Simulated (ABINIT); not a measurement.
## TlBr (Fm-3m): one start, several treatments of the self-energy

How much does the gap of TlBr (Fm-3m) depend on the approximation to the self-energy?

Method: LDA and many-body steps on it, plane waves, in ABINIT 10.8.3.

### Step 1. Set-up

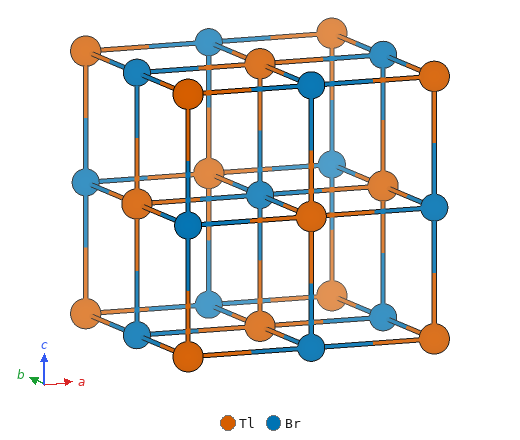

Start, viewed slightly off an axis; thallium orange, bromine blue. This picture shows the conventional cell, with its axes. Some periodic images of atoms are drawn too.

The cell and positions are those that the Materials Project relaxed with its own functionals (PBE, PBE+U or r2SCAN), kept fixed. This is not the form that TlBr usually takes at ambient conditions. Spin-orbit coupling is left out unless a step names it.

### Step 2. Empty states on the mesh, 4×4×4 mesh, 121 bands

This step: ABINIT 10.8.3; DFT, LDA, plane waves, norm-conserving pseudopotentials.

The sums over transitions need many empty states on a uniform mesh; this step solves for them.

run.abi reads:

```
acell 3*1.0 Angstrom
rprim 
  0.000000000000 3.342041763500 3.342041763500
  3.342041763500 -0.000000000000 3.342041763500
  3.342041763500 3.342041763500 0.000000000000
ntypat 2
znucl 81 35
natom 2
typat 1 2
xred 
  0.000000000000 0.000000000000 0.000000000000
  0.500000000000 0.500000000000 0.500000000000
pp_dirpath "pseudos"
pseudos "Tl.upf, Br.upf"
ecut 27
ngkpt 4 4 4
nshiftk 1
shiftk 0 0 0
kptopt 1
chksymbreak 0
irdden 1
istwfk *1
nband 121
prtvol 0
optdriver 6
gwr_task "HDIAGO"
paral_kgb 0
occopt 1
indata_prefix "in"
outdata_prefix "out"
tmpdata_prefix "tmp"
```

On the command line:

```console
$ OMP_NUM_THREADS=1 mpirun -n 4 abinit run.abi > log
```

Log:

```text
.Version 10.8.3 of ABINIT. v10.8.2 released Aug 2026.

 Symmetries : space group Fm -3 m (#225); Bravais cF (face-center cubic)
[... echo of the input left out ...]
== DATASET  1 ==================================================================
-   mpi_nproc: 4, omp_nthreads: 1 (-1 if OMP is not activated)

--- !DatasetInfo
iteration_state: {dtset: 1, }
dimensions: {natom: 2, nkpt: 8, mband: 121, nsppol: 1, nspinor: 1, nspden: 1, mpw: 3389, }
cutoff_energies: {ecut:  27.0, pawecutdg:  -1.0, }
[...]
Direct band gap semiconductor
 Fundamental gap:     1.960 (eV)
   VBM:     0.887 (eV) at k: [ 5.0000E-01,  0.0000E+00,  0.0000E+00]
   CBM:     2.847 (eV) at k: [ 5.0000E-01,  0.0000E+00,  0.0000E+00]
 Direct gap:         1.960 (eV) at k: [ 5.0000E-01,  0.0000E+00,  0.0000E+00]

== END DATASET(S) ==============================================================
================================================================================

 -outvars: echo values of variables after computation  --------
           etotal      0.0000000000E+00
            nband         121
             nkpt           8
          spgroup         225
 [... the other variables as echoed above ...]

 Calculation completed.
```

It took 67 s on 4 MPI ranks of Arm Neoverse V1, shared host; peak memory 2.7 GiB.

This step gave:

```yaml
gap: 1.960 eV
k_of_the_valence_top: 0.5, 0, 0
k_of_the_conduction_bottom: 0.5, 0, 0
least_direct_gap: 1.960 eV
k_points_computed: 8
lowest_point_of_the_top_converged_band_above_the_valence_top: 65.1444 eV
```

On this mesh the gap is 1.960 eV.

The density comes from a self-consistent run that is not shown.

### Step 3. Screening, 4×4×4 mesh, 113 bands, screening to 152.4 eV

The RPA dielectric matrix is built and inverted for each q.

This step: RPA screening on LDA, plane waves, norm-conserving pseudopotentials.

run.abi, as its differences from that of step 2:

```diff
@@ -20,10 +20,11 @@
 chksymbreak 0
-irdden 1
 istwfk *1
-nband 121
-prtvol 0
-optdriver 6
-gwr_task "HDIAGO"
-paral_kgb 0
 occopt 1
+irdwfk 1
+optdriver 3
+nband 113
+ecuteps 5.6
+inclvkb 2
+awtr 1
+symchi 1
 indata_prefix "in"
```

Log:

```text
.Version 10.8.3 of ABINIT. v10.8.2 released Aug 2026.

 Symmetries : space group Fm -3 m (#225); Bravais cF (face-center cubic)
[... echo of the input left out ...]
== DATASET  1 ==================================================================
-   mpi_nproc: 4, omp_nthreads: 1 (-1 if OMP is not activated)

--- !DatasetInfo
iteration_state: {dtset: 1, }
dimensions: {natom: 2, nkpt: 8, mband: 113, nsppol: 1, nspinor: 1, nspden: 1, mpw: 3389, }
cutoff_energies: {ecut:  27.0, pawecutdg:  -1.0, }
electrons: {nelect:   2.00000000E+01, charge:   0.00000000E+00, occopt:   1.00000000E+00, tsmear:   1.00000000E-02, }

 SCREENING: Calculation of the susceptibility and dielectric matrices

 Based on a program developped by R.W. Godby, V. Olevano, G. Onida, and L. Reining.
 Incorporated in ABINIT by V. Olevano, G.-M. Rignanese, and M. Torrent.
.Using double precision arithmetic ; gwpc =  8

[... cell and pseudopotentials left out ...]
--------------------------------------------------------------------------------

 ==== K-mesh for the wavefunctions ====
 Number of points in the irreducible wedge :     8
[... list of points left out ...]
 Together with 48 symmetry operations and time-reversal symmetry
 yields    64 points in the full Brillouin Zone.

 ==== Q-mesh for the screening function ====
 Number of points in the irreducible wedge :     8
[... list of points left out ...]
 Together with 48 symmetry operations and time-reversal symmetry
 yields    64 points in the full Brillouin Zone.

 setmesh: FFT mesh size selected  =    32x   32x   32
          total number of points  =        32768

 vcoul_init : cutoff-mode = AUXILIARY_FUNCTION
 q-points for optical limit:   1
     1)      0.000010    0.000020    0.000030

- screening: taking advantage of time-reversal symmetry
- Maximum band index for partially occupied states nbvw = 10
- Remaining bands to be divided among processors   nbcw = 103
- Number of bands treated by each node ~25

 Number of electrons calculated from density =   20.0000; Expected =   20.0000
 average of density, n =  0.039698
 r_s =    1.8185
 omega_plasma =   19.2194 [eV]

 calculating chi0 at frequencies [eV] :
  1    0.000000E+00    0.000000E+00
  2    0.000000E+00    1.921939E+01

--------------------------------------------------------------------------------
  q-point number  1        q = ( 0.000000, 0.000000, 0.000000) [r.l.u.]
--------------------------------------------------------------------------------
[... chi0 elements left out ...]
 For q-point:  0.000010 0.000020 0.000030
  dielectric constant =   5.1720
  dielectric constant without local fields =   6.2765

  Average fulfillment of the sum rule on Im[epsilon] for q-point    1 :     91.87  [%]
[... wings left out ...]
  q-point number  2        q = ( 0.250000, 0.000000, 0.000000) [r.l.u.]
--------------------------------------------------------------------------------
[... chi0 elements left out ...]
  Average fulfillment of the sum rule on Im[epsilon] for q-point    2 :    118.76  [%]

 [... 6 further q-points ...]
```

Run time: 38 s. Hardware: 4 MPI ranks; peak memory 1 GiB.

Numbers from this step:

```
ε∞ with local fields, on this mesh, along the program's q direction : 5.172
the same without local fields                                       : 6.277
plasma frequency                                                    : 19.22 eV
plane waves in the screening matrix                                 : 331
```

Local fields lower ε∞ by 18 %.

### Step 4. G0W0, Godby-Needs plasmon pole

The self-energy is evaluated for the states that the input lists, and the levels follow from it, in one-shot runs by the linearised quasiparticle equation.

This step: G0W0 on LDA, plane waves, norm-conserving pseudopotentials.

run.abi, as its differences from that of step 3:

```diff
@@ -23,8 +23,17 @@
 irdwfk 1
-optdriver 3
+optdriver 4
 nband 113
+gwcalctyp 0
+ecutsigx 27
+symsigma 1
+nkptgw 2
+kptgw 
+  0.5000000000 0.0000000000 0.0000000000
+  0.0000000000 0.0000000000 0.0000000000
+bdgw 
+  8 13
+  8 13
 ecuteps 5.6
-inclvkb 2
-awtr 1
-symchi 1
+irdscr 1
+ppmodel 1
 indata_prefix "in"
```

Log:

```text
.Version 10.8.3 of ABINIT. v10.8.2 released Aug 2026.

 Symmetries : space group Fm -3 m (#225); Bravais cF (face-center cubic)
[... echo of the input left out ...]
== DATASET  1 ==================================================================
-   mpi_nproc: 4, omp_nthreads: 1 (-1 if OMP is not activated)

--- !DatasetInfo
iteration_state: {dtset: 1, }
dimensions: {natom: 2, nkpt: 8, mband: 113, nsppol: 1, nspinor: 1, nspden: 1, mpw: 3389, }
cutoff_energies: {ecut:  27.0, pawecutdg:  -1.0, }
electrons: {nelect:   2.00000000E+01, charge:   0.00000000E+00, occopt:   1.00000000E+00, tsmear:   1.00000000E-02, }

 SIGMA: Calculation of the GW corrections

 Based on a program developped by R.W. Godby, V. Olevano, G. Onida, and L. Reining.
 Incorporated in ABINIT by V. Olevano, G.-M. Rignanese, and M. Torrent.
.Using double precision arithmetic ; gwpc =  8

[... cell and pseudopotentials left out ...]
--------------------------------------------------------------------------------

 ==== K-mesh for the wavefunctions ====
 Number of points in the irreducible wedge :     8
[... list of points left out ...]
 Together with 48 symmetry operations and time-reversal symmetry
 yields    64 points in the full Brillouin Zone.

 ==== Q-mesh for screening function ====
 Number of points in the irreducible wedge :     8
[... list of points left out ...]
 Together with 48 symmetry operations and time-reversal symmetry
 yields    64 points in the full Brillouin Zone.

 vcoul_init : cutoff-mode = AUXILIARY_FUNCTION
 q-points for optical limit:   1
     1)      0.000010    0.000020    0.000030
 setmesh: FFT mesh size selected  =    45x   45x   45
          total number of points  =        91125

 Number of electrons calculated from density =   20.0000; Expected =   20.0000
 average of density, n =  0.039698
 r_s =    1.8185
 omega_plasma =   19.2194 [eV]

 === KS Band Gaps ===
  >>>> For spin  1
   Minimum direct gap =   1.9599 [eV], located at k-point      :   0.5000  0.0000  0.0000
   Fundamental gap    =   1.9599 [eV], Top of valence bands at :   0.5000  0.0000  0.0000
                                       Bottom of conduction at :   0.5000  0.0000  0.0000
 SIGMA fundamental parameters:
 PLASMON POLE MODEL  1
 number of plane-waves for SigmaX                 3383
 number of plane-waves for SigmaC and W            331
 number of plane-waves for wavefunctions          3383
 number of bands                                   113
 number of independent spin polarizations            1
 number of spinorial components                      1
 number of k-points in IBZ                           8
 number of q-points in IBZ                           8
 number of symmetry operations                      48
 number of k-points in BZ                           64
 number of q-points in BZ                           64
 number of frequencies for dSigma/dE                 9
 frequency step for dSigma/dE [eV]                0.25
 number of omega for Sigma on real axis              0
 max omega for Sigma on real axis  [eV]           0.00
 zcut for avoiding poles [eV]                     0.10

 EPSILON^-1 parameters (SCR file):
 dimension of the eps^-1 matrix on file            331
 dimension of the eps^-1 matrix used               331
 number of plane-waves for wavefunctions          3383
 number of bands                                   113
 number of q-points in IBZ                           8
 number of frequencies                               2
 number of real frequencies                          1
 number of imag frequencies                          1

 matrix elements of self-energy operator (all in [eV])

 Perturbative Calculation

--- !SelfEnergy_ee
iteration_state: {dtset: 1, }
kpoint     : [   0.500,    0.000,    0.000, ]
spin       : 1
KS_gap     :    1.960
QP_gap     :    3.320
Delta_QP_KS:    1.361
data: !SigmaeeData |
     Band     E0 <VxcDFT>   SigX SigC(E0)      Z dSigC/dE  Sig(E)    E-E0       E
        8  -0.517 -12.650 -16.233   2.488   0.776  -0.289 -13.500  -0.850  -1.367
        9  -0.517 -12.650 -16.233   2.488   0.776  -0.289 -13.500  -0.850  -1.367
       10   0.887 -13.283 -15.695   1.302   0.792  -0.263 -14.161  -0.878   0.009
       11   2.847  -8.207  -4.925  -2.696   0.824  -0.214  -7.724   0.482   3.329
       12   4.904  -9.237  -5.683  -2.815   0.817  -0.225  -8.634   0.603   5.507
       13   4.904  -9.237  -5.683  -2.815   0.817  -0.225  -8.634   0.603   5.507

--- !SelfEnergy_ee
iteration_state: {dtset: 1, }
kpoint     : [   0.000,    0.000,    0.000, ]
spin       : 1
KS_gap     :    7.607
QP_gap     :    9.211
Delta_QP_KS:    1.604
data: !SigmaeeData |
     Band     E0 <VxcDFT>   SigX SigC(E0)      Z dSigC/dE  Sig(E)    E-E0       E
[...]
11   6.931 -10.130  -6.056  -3.236   0.801  -0.248  -9.459   0.671   7.602
       12   6.931 -10.130  -6.056  -3.236   0.801  -0.248  -9.459   0.671   7.602
       13   6.931 -10.130  -6.056  -3.236   0.801  -0.248  -9.459   0.671   7.602

== END DATASET(S) ==============================================================
================================================================================

 -outvars: echo values of variables after computation  --------
           etotal      0.0000000000E+00
            nband         113
             nkpt           8
          spgroup         225
 [... the other variables as echoed above ...]

 Calculation completed.
```

Elapsed: 22 s, on 4 MPI ranks; peak memory 1.1 GiB; 89 s of CPU time.

Numbers from this step:

| Item | Value |
| --- | --- |
| G0W0 gap on the points computed | 3.320 eV |
| starting gap on the mesh | 1.960 eV |
| k of the valence top | 0.5, 0, 0 |
| k of the conduction bottom | 0.5, 0, 0 |
| Z at the valence top | 0.792 |
| Z at the conduction bottom | 0.824 |
| least direct G0W0 gap on the computed points | 3.320 eV |

The gap on the mesh goes from 1.96 eV to 3.32 eV, a correction of +1.36 eV.

### Step 5. G0W0, Hybertsen-Louie plasmon pole

run.abi, as its differences from that of step 4:

```diff
@@ -37,3 +37,3 @@
 irdscr 1
-ppmodel 1
+ppmodel 2
 indata_prefix "in"
```

Log:

```text
.Version 10.8.3 of ABINIT. v10.8.2 released Aug 2026.

 Symmetries : space group Fm -3 m (#225); Bravais cF (face-center cubic)
[... echo of the input left out ...]
== DATASET  1 ==================================================================
-   mpi_nproc: 4, omp_nthreads: 1 (-1 if OMP is not activated)

--- !DatasetInfo
iteration_state: {dtset: 1, }
dimensions: {natom: 2, nkpt: 8, mband: 113, nsppol: 1, nspinor: 1, nspden: 1, mpw: 3389, }
cutoff_energies: {ecut:  27.0, pawecutdg:  -1.0, }
electrons: {nelect:   2.00000000E+01, charge:   0.00000000E+00, occopt:   1.00000000E+00, tsmear:   1.00000000E-02, }

 SIGMA: Calculation of the GW corrections

 Based on a program developped by R.W. Godby, V. Olevano, G. Onida, and L. Reining.
 Incorporated in ABINIT by V. Olevano, G.-M. Rignanese, and M. Torrent.
.Using double precision arithmetic ; gwpc =  8

[... cell and pseudopotentials left out ...]
--------------------------------------------------------------------------------

 ==== K-mesh for the wavefunctions ====
 Number of points in the irreducible wedge :     8
[... list of points left out ...]
 Together with 48 symmetry operations and time-reversal symmetry
 yields    64 points in the full Brillouin Zone.

 ==== Q-mesh for screening function ====
 Number of points in the irreducible wedge :     8
[... list of points left out ...]
 Together with 48 symmetry operations and time-reversal symmetry
 yields    64 points in the full Brillouin Zone.

 vcoul_init : cutoff-mode = AUXILIARY_FUNCTION
 q-points for optical limit:   1
     1)      0.000010    0.000020    0.000030
 setmesh: FFT mesh size selected  =    45x   45x   45
          total number of points  =        91125

 Number of electrons calculated from density =   20.0000; Expected =   20.0000
[...]
number of omega for Sigma on real axis              0
 max omega for Sigma on real axis  [eV]           0.00
 zcut for avoiding poles [eV]                     0.10

 EPSILON^-1 parameters (SCR file):
 dimension of the eps^-1 matrix on file            331
 dimension of the eps^-1 matrix used               331
 number of plane-waves for wavefunctions          3383
 number of bands                                   113
 number of q-points in IBZ                           8
 number of frequencies                               2
 number of real frequencies                          1
 number of imag frequencies                          1

 matrix elements of self-energy operator (all in [eV])

 Perturbative Calculation

--- !SelfEnergy_ee
iteration_state: {dtset: 1, }
kpoint     : [   0.500,    0.000,    0.000, ]
spin       : 1
KS_gap     :    1.960
QP_gap     :    3.392
Delta_QP_KS:    1.432
data: !SigmaeeData |
     Band     E0 <VxcDFT>   SigX SigC(E0)      Z dSigC/dE  Sig(E)    E-E0       E
        8  -0.517 -12.650 -16.233   2.130   0.825  -0.213 -13.848  -1.199  -1.715
        9  -0.517 -12.650 -16.233   2.130   0.825  -0.213 -13.848  -1.199  -1.715
       10   0.887 -13.283 -15.695   1.053   0.832  -0.201 -14.415  -1.131  -0.245
[...]
--- !SelfEnergy_ee
iteration_state: {dtset: 1, }
kpoint     : [   0.000,    0.000,    0.000, ]
spin       : 1
KS_gap     :    7.607
QP_gap     :    9.455
Delta_QP_KS:    1.848
data: !SigmaeeData |
     Band     E0 <VxcDFT>   SigX SigC(E0)      Z dSigC/dE  Sig(E)    E-E0       E
[...]
12   6.931 -10.130  -6.056  -3.417   0.840  -0.191  -9.579   0.551   7.482
       13   6.931 -10.130  -6.056  -3.417   0.840  -0.191  -9.579   0.551   7.482

== END DATASET(S) ==============================================================
================================================================================

 -outvars: echo values of variables after computation  --------
           etotal      0.0000000000E+00
            nband         113
             nkpt           8
          spgroup         225
 [... the other variables as echoed above ...]

 Calculation completed.
```

Wall time 22 s (4 MPI ranks); peak memory 1.1 GiB.

This step gave:

| Item | Value |
| --- | --- |
| G0W0 gap on the points computed | 3.393 eV |
| starting gap on the mesh | 1.960 eV |
| k of the valence top | 0.5, 0, 0 |
| k of the conduction bottom | 0.5, 0, 0 |
| Z at the valence top | 0.832 |
| Z at the conduction bottom | 0.856 |
| least direct G0W0 gap on the computed points | 3.393 eV |

Against G0W0 in ABINIT (4×4×4 mesh, 113 bands, screening to 152.4 eV, Godby-Needs plasmon pole), the gap moves by +0.073 eV.

### Step 6. G0W0, von der Linden-Horsch plasmon pole

run.abi, as its differences from that of step 5:

```diff
@@ -37,3 +37,3 @@
 irdscr 1
-ppmodel 2
+ppmodel 3
 indata_prefix "in"
```

Log:

```text
.Version 10.8.3 of ABINIT. v10.8.2 released Aug 2026.

 Symmetries : space group Fm -3 m (#225); Bravais cF (face-center cubic)
[... echo of the input left out ...]
== DATASET  1 ==================================================================
-   mpi_nproc: 4, omp_nthreads: 1 (-1 if OMP is not activated)

--- !DatasetInfo
iteration_state: {dtset: 1, }
dimensions: {natom: 2, nkpt: 8, mband: 113, nsppol: 1, nspinor: 1, nspden: 1, mpw: 3389, }
cutoff_energies: {ecut:  27.0, pawecutdg:  -1.0, }
[...]
Band     E0 <VxcDFT>   SigX SigC(E0)      Z dSigC/dE  Sig(E)    E-E0       E
[...]
12   6.931 -10.130  -6.056  -3.433   0.872  -0.147  -9.571   0.559   7.490
       13   6.931 -10.130  -6.056  -3.433   0.872  -0.147  -9.571   0.559   7.490

== END DATASET(S) ==============================================================
================================================================================

 -outvars: echo values of variables after computation  --------
           etotal      0.0000000000E+00
            nband         113
             nkpt           8
          spgroup         225
 [... the other variables as echoed above ...]

 Calculation completed.
```

The job ended after 9.6 s (4 MPI ranks; peak memory 1 GiB).

Numbers from this step:

| Quantity | Value |
| --- | --- |
| G0W0 gap on the points computed | 3.381 eV |
| starting gap on the mesh | 1.960 eV |
| k of the valence top | 0.5, 0, 0 |
| k of the conduction bottom | 0.5, 0, 0 |
| least direct G0W0 gap on the computed points | 3.381 eV |

Against G0W0 in ABINIT (4×4×4 mesh, 113 bands, screening to 152.4 eV, Godby-Needs plasmon pole), the gap moves by +0.061 eV.

[end of part 1 of 2]

[Paths, hosts, dates, memory and timing lines, banners, echoed tables and standing remarks are left out of the program output.]

[Logs are printed without paths, hosts, clocks, repeated set-up lines and the standing remarks that a program may print on its own settings, such as how far it seeks lower states.]

[Runs of the session that timed out or met a known fault of the program may be left out.]

[Hosts, paths, dates, database ids (printed as entryN), source tags and the programs' standing remarks are cut or masked in the printed files.]

[G0W0 gaps are taken among the corrected bands and points alone; a level outside them can change the order at an edge.]

[Where the unnamed code stands beside ABINIT at settings called matched, ABINIT's density can come from a denser mesh and the files from another edition; pairs whose starting gaps differed by over 0.03 eV were left out, so agreement reads better than it is.]
